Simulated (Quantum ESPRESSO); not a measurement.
# Bands of NaNO₃ along high-symmetry lines

NaNO₃ (space group R32, No. 155), with a = 5.007 Å and c = 8.581 Å. These bands were calculated in Quantum ESPRESSO with the PBEsol functional (a plane-wave cutoff of 544 eV and 6 × 6 × 6 k-points). Dots are the computed points. Zero is the top of the valence band.

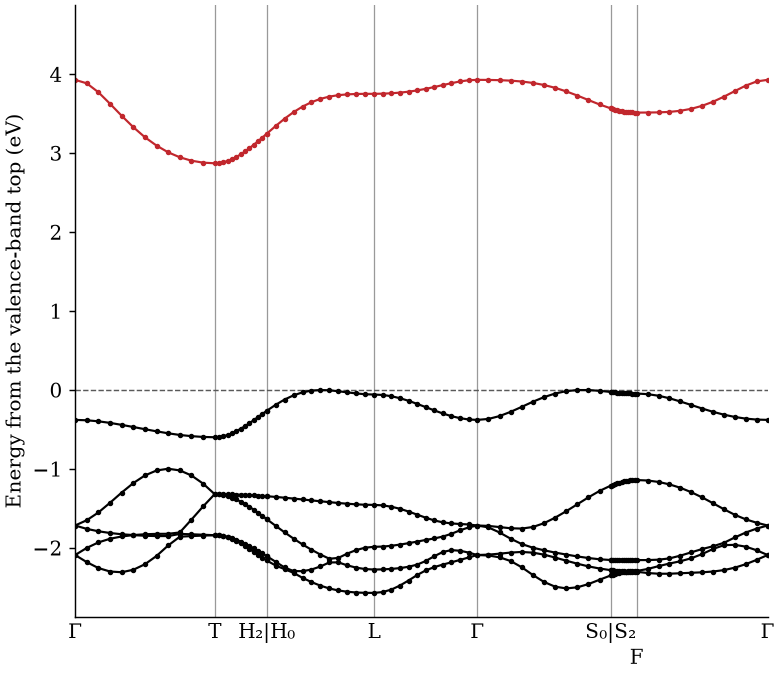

## Exercises

1. Where on the path does the valence band peak?
2. Where does the lowest empty state lie?
3. Is the gap on this path direct, and how large is it?

## Answers

1. Between H₀ and L (about 50 % of the way from H₀).
2. At T.
3. Indirect, 2.87 eV; the smallest vertical gap is 3.47 eV.

PBEsol as a rule gives too small a gap, so the measured one is probably larger. The structure is taken as given: this run doesn't tell whether it is the form that the compound takes at room conditions.

Measured cost of this study's runs, whether or not they are used above (Quantum ESPRESSO's pw.x, PBEsol, NaNO3, 5 atoms, cutoff 544.2 eV), all on 4 MPI ranks of Arm Neoverse V2, shared host:

| run | k-mesh | wall time |
| --- | --- | --- |
| SCF | 6×6×6 | 5 s |
| bands at fixed density | – | 8.9 s |

Each time is that of one step. Some steps read the files of earlier runs, which need not all be listed here.

[This study's Quantum ESPRESSO runs used version 7.5.]
